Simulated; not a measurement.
# The cluster Na2Se: one molecule under many settings

Aim: run the cluster Na2Se under a spread of inputs, and see what each costs and gives.

The runs use an electronic-structure code, Gaussian basis; the settings change from run to run.

1 further run of the same task is left out (set aside as unsound or not needed). Runs told in other sessions of the task aren't counted.

**1. The molecule**

The structure was relaxed beforehand with PBE-D4 in a triple-zeta def2 set.

3 atoms, charge 0, spin multiplicity 1.

Atoms are counted from 1 here; the program's logs count them from 0.

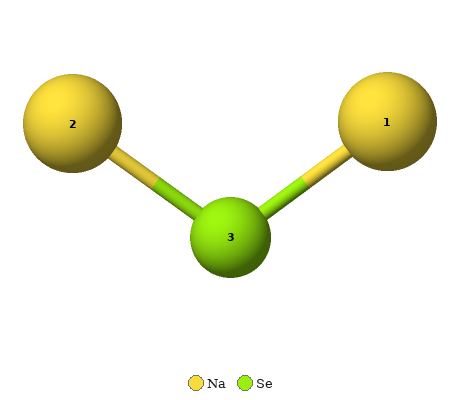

The structure; sodium yellow, selenium green; atoms are numbered from 1 in the order of the file.

**2. revPBE0/def2-mTZVP**

Set apart from the defaults: charge +1, multiplicity 2.

in.yaml

```yaml
crystal:
  periodic: [false, false, false]
  atoms:
    - {symbol: Na, position_ang: [-0.734003, -1.883093, 0.674711]}
    - {symbol: Na, position_ang: [1.341045, 1.653011, 0.095915]}
    - {symbol: Se, position_ang: [-0.607052, 0.230092, -0.770636]}
basis:
  gaussian: {orbitals: def2-mTZVP}
total_charge: 1
magnetization: {spin_polarized: true, initial_magnetization: 1}
hamiltonian: {xc: {name: revPBE0}}
scf: {omitted_lower_state_checks: [starts]}
output: {forces: true}
```

Launch:

```sh
dft run in.yaml --threads 4 --pin off --events-out ev --progress --plain --max-ram 3916MiB
```

The log of the run:

```text
Functional definition: revPBE0
  name "revPBE0"
  cite "Zhang & Yang, Phys. Rev. Lett. 80, 890 (1998) doi:10.1103/PhysRevLett.80.890"
  cite "Adamo & Barone, J. Chem. Phys. 110, 6158 (1999) doi:10.1063/1.478522"
  cite "Perdew, Burke & Ernzerhof, Phys. Rev. Lett. 77, 3865 (1996) doi:10.1103/PhysRevLett.77.3865"
  parameter a = 0.25
  parameter kappa = 1.245
  parameter beta = 0.06672455060314922
  exchange = (1 - a)*pbe_x(kappa = kappa, mu = beta*pi^2/3) + a*exact_x
  correlation = pbe_c(beta = beta)
these checks for a lower state are left out or cut short: starts
646 factors; integrals over basis functions are off by at most 3.0e-4 eV
mean field evaluation 1: about -74167.3894 eV, gradient 2.4e1 eV
mean field evaluation 2: about -74165.9497 eV, gradient 3.3e1 eV
mean field evaluation 4: about -74171.1501 eV, gradient 4.2e-1 eV
mean field evaluation 8: about -74171.1622 eV, gradient 1.6e-2 eV
mean field evaluation 16: about -74171.1622 eV, gradient 3.8e-5 eV
mean field -74171.16219842 eV, -2725.7399357726 hartree, gradient 3.2e-6 eV, S^2 0.753182; 0 other end points of the search recorded, 0 dependent functions left out
the calculation of the forces begins
reference -74171.16226170 eV, -2725.7399380978 hartree; 28, 27 occupied and 36, 37 virtual orbitals, 646 factors
Total energy: -74171.16226170 eV, -2725.7399380978 hartree
Atom 0 at    -0.734003    -1.883093     0.674711 Å, force    -0.202242    -0.754218     0.360852 eV/Å
Atom 1 at     1.341045     1.653011     0.095915 Å, force     0.595473     0.605173     0.138344 eV/Å
Atom 2 at    -0.607052     0.230092    -0.770636 Å, force    -0.393231     0.149045    -0.499196 eV/Å
Dipole moment:     1.080807    -0.409656     1.372056 e Å
Checks for a lower state left out: starts
```

Run time: 1.7 s. Hardware: 4 threads of Arm Neoverse V1, shared host.

Largest force 0.860 eV/Å, ⟨S²⟩ 0.753.

**3. BLYP/6-31G***

Options: coordinates scaled by 1.25, D4 dispersion, high accuracy.

in.yaml

```yaml
crystal:
  periodic: [false, false, false]
  atoms:
    - {symbol: Na, position_ang: [-0.917503, -2.353866, 0.843388]}
    - {symbol: Na, position_ang: [1.676306, 2.066264, 0.119894]}
    - {symbol: Se, position_ang: [-0.758815, 0.287615, -0.963295]}
basis:
  gaussian: {orbitals: "6-31G*"}
hamiltonian: {xc: {name: BLYP}, dispersion: d4}
accuracy: high
output: {forces: true}
```

The command is unchanged.

The log of the run, cut to the lines that bear on the results:

```text
Functional definition: BLYP
  name "BLYP"
  cite "Becke, Phys. Rev. A 38, 3098 (1988) doi:10.1103/PhysRevA.38.3098"
  cite "Lee, Yang & Parr, Phys. Rev. B 37, 785 (1988) doi:10.1103/PhysRevB.37.785"
[...]
1259 factors; integrals over basis functions are off by at most 4.2e-9 eV
[...]
mean field -74175.52642040 eV, -2725.9003179719 hartree, gradient 6.1e-9 eV, S^2 0.000000; 7 other end points of the search recorded, 0 dependent functions left out
[...]
reference -74175.52646127 eV, -2725.9003194742 hartree; 28, 28 occupied and 45, 45 virtual orbitals, 1259 factors
Total energy: -74175.68663016 eV, -2725.9062055721 hartree
Atom 0 at    -0.917503    -2.353866     0.843388 Å, force     0.076013     0.694727    -0.441313 eV/Å
Atom 1 at     1.676306     2.066264     0.119894 Å, force    -0.618650    -0.489053    -0.247550 eV/Å
Atom 2 at    -0.758815     0.287615    -0.963295 Å, force     0.542636    -0.205674     0.688862 eV/Å
Dipole moment:     0.898690    -0.340628     1.140863 e Å
```

Wall time 7 s (4 threads of Arm Neoverse V1, shared host).

Largest force 0.901 eV/Å, dipole 7.17 D.

**4. B97M-V/def2-mTZVP**

Set apart from the defaults: unrestricted orbitals.

in.yaml

```yaml
crystal:
  periodic: [false, false, false]
  atoms:
    - {symbol: Na, position_ang: [-0.734003, -1.883093, 0.674711]}
    - {symbol: Na, position_ang: [1.341045, 1.653011, 0.095915]}
    - {symbol: Se, position_ang: [-0.607052, 0.230092, -0.770636]}
basis:
  gaussian: {orbitals: def2-mTZVP}
magnetization: {spin_polarized: true, initial_magnetization: 0}
hamiltonian: {xc: {name: B97M-V}}
scf: {omitted_lower_state_checks: [starts]}
```

Same command.

The log of the run, cut to the lines that bear on the results:

```text
Functional definition: B97M-V
  name "B97M-V"
  cite "Mardirossian & Head-Gordon, J. Chem. Phys. 142, 074111 (2015) doi:10.1063/1.4907719"
  cite "Becke, J. Chem. Phys. 107, 8554 (1997) doi:10.1063/1.475007"
  cite "Vydrov & Van Voorhis, J. Chem. Phys. 133, 244103 (2010) doi:10.1063/1.3521275"
  # Of w^i u^j: cxij and so on, Table III.
[...]
  gx(w, u) = cx00 + cx01*u + cx02*u^2 + (cx10 + cx11*u)*w
  gss(w, u) = css00 + css02*u^2 + css10*w + (css32*w^3 + css42*w^4)*u^2
  gos(w, u) = cos00 + cos01*u + cos03*u^3 + cos10*w + cos32*w^3*u^2
[...]
      + integral(e_c_pw_mod_opposite_spin*gos(b97_w_opposite, b97_u_opposite)) + vv10(b, c)
[...]
732 factors; their error is unknown
[...]
mean field -74169.54179114 eV, -2725.6803869031 hartree, gradient 6.9e-6 eV, S^2 0.000000; 0 other end points of the search recorded, 0 dependent functions left out
reference -74169.54184825 eV, -2725.6803890019 hartree; 28, 28 occupied and 36, 36 virtual orbitals, 732 factors
Total energy: -74169.54184825 eV, -2725.6803890019 hartree
Checks for a lower state left out: starts
```

It took 4.1 s on 4 threads of Arm Neoverse V1, shared host.

⟨S²⟩ 0.000.

**5. PBE/x2c-TZVPPall**

Options: density fitting with def2-universal-jkfit.

Changes to in.yaml since step 4:

```diff
@@ -7,5 +7,4 @@
 basis:
-  gaussian: {orbitals: def2-mTZVP}
-magnetization: {spin_polarized: true, initial_magnetization: 0}
-hamiltonian: {xc: {name: B97M-V}}
+  gaussian: {orbitals: x2c-TZVPPall, fitting: {mean_field: def2-universal-jkfit}}
+hamiltonian: {xc: {name: PBE}}
 scf: {omitted_lower_state_checks: [starts]}
```

Same command.

The log of the run:

```text
Functional definition: PBE
  name "PBE"
  cite "Perdew, Burke & Ernzerhof, Phys. Rev. Lett. 77, 3865 (1996) doi:10.1103/PhysRevLett.77.3865"
  parent pbe
  parameter kappa = 0.804
  parameter beta = 0.06672455060314922
  exchange = pbe_x(kappa = kappa, mu = beta*pi^2/3)
  correlation = pbe_c(beta = beta)
these checks for a lower state are left out or cut short: starts
490 factors; integrals over basis functions are off by at most 3.8e-1 eV
mean field evaluation 1: about -74946.0251 eV, gradient 3.3e1 eV
mean field evaluation 2: about -74859.4908 eV, gradient 9.7e1 eV
mean field evaluation 4: about -74951.0611 eV, gradient 6.3e0 eV
mean field evaluation 8: about -74951.1968 eV, gradient 1.8e-1 eV
mean field evaluation 16: about -74951.1973 eV, gradient 5.5e-5 eV
mean field -74951.19725354 eV, -2754.4056953214 hartree, gradient 5.5e-5 eV, S^2 0.000000; 0 other end points of the search recorded, 0 dependent functions left out
reference -74951.19730142 eV, -2754.4056970809 hartree; 28, 28 occupied and 84, 84 virtual orbitals, 490 factors
Total energy: -74951.19730142 eV, -2754.4056970809 hartree
Relativity: scalar
Checks for a lower state left out: starts
```

Run time: 0.75 s. Hardware: 4 threads of Arm Neoverse V1, shared host.

**6. The runs in one table**

| level | charge | multiplicity | geometry | functions | energy (eV) | time |
| --- | --- | --- | --- | --- | --- | --- |
| revPBE0/def2-mTZVP | 1 | 2 | relaxed | 64 | -74171.162 | 1.7 s |
| BLYP/6-31G* | 0 | 1 | scaled | 73 | -74175.687 | 7 s |
| B97M-V/def2-mTZVP | 0 | 1 | relaxed | 64 | -74169.542 | 4.1 s |
| PBE/x2c-TZVPPall | 0 | 1 | relaxed | 112 | -74951.197 | 0.75 s |

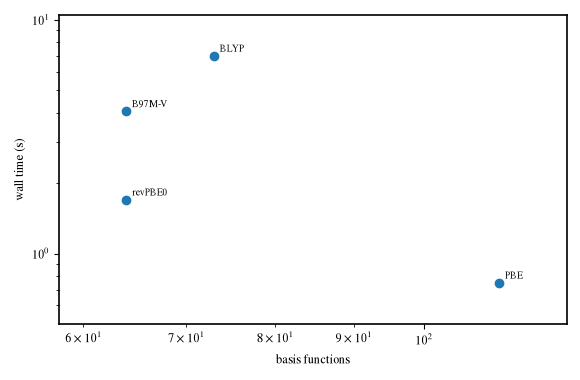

Wall time against the number of basis functions (shared host).

**7. Outcome**

```
                                         quantity                     value
                                             runs                         4
                                         quickest  PBE/x2c-TZVPPall, 0.75 s
                                          slowest          BLYP/6-31G*, 7 s
spread of total energies, same state and geometry                  781.7 eV
```

BLYP/6-31G* took 9 times as long as PBE/x2c-TZVPPall. The jobs differ in tasks and options as well as level. Total energies at one charge and spin differ by 782 eV between levels, so only differences within one level mean anything. Some of these runs are scalar-relativistic and others not, which shifts the totals of all-electron atoms past neon by several eV an atom and more; core potentials, where a basis has them, take the core out of the total altogether.
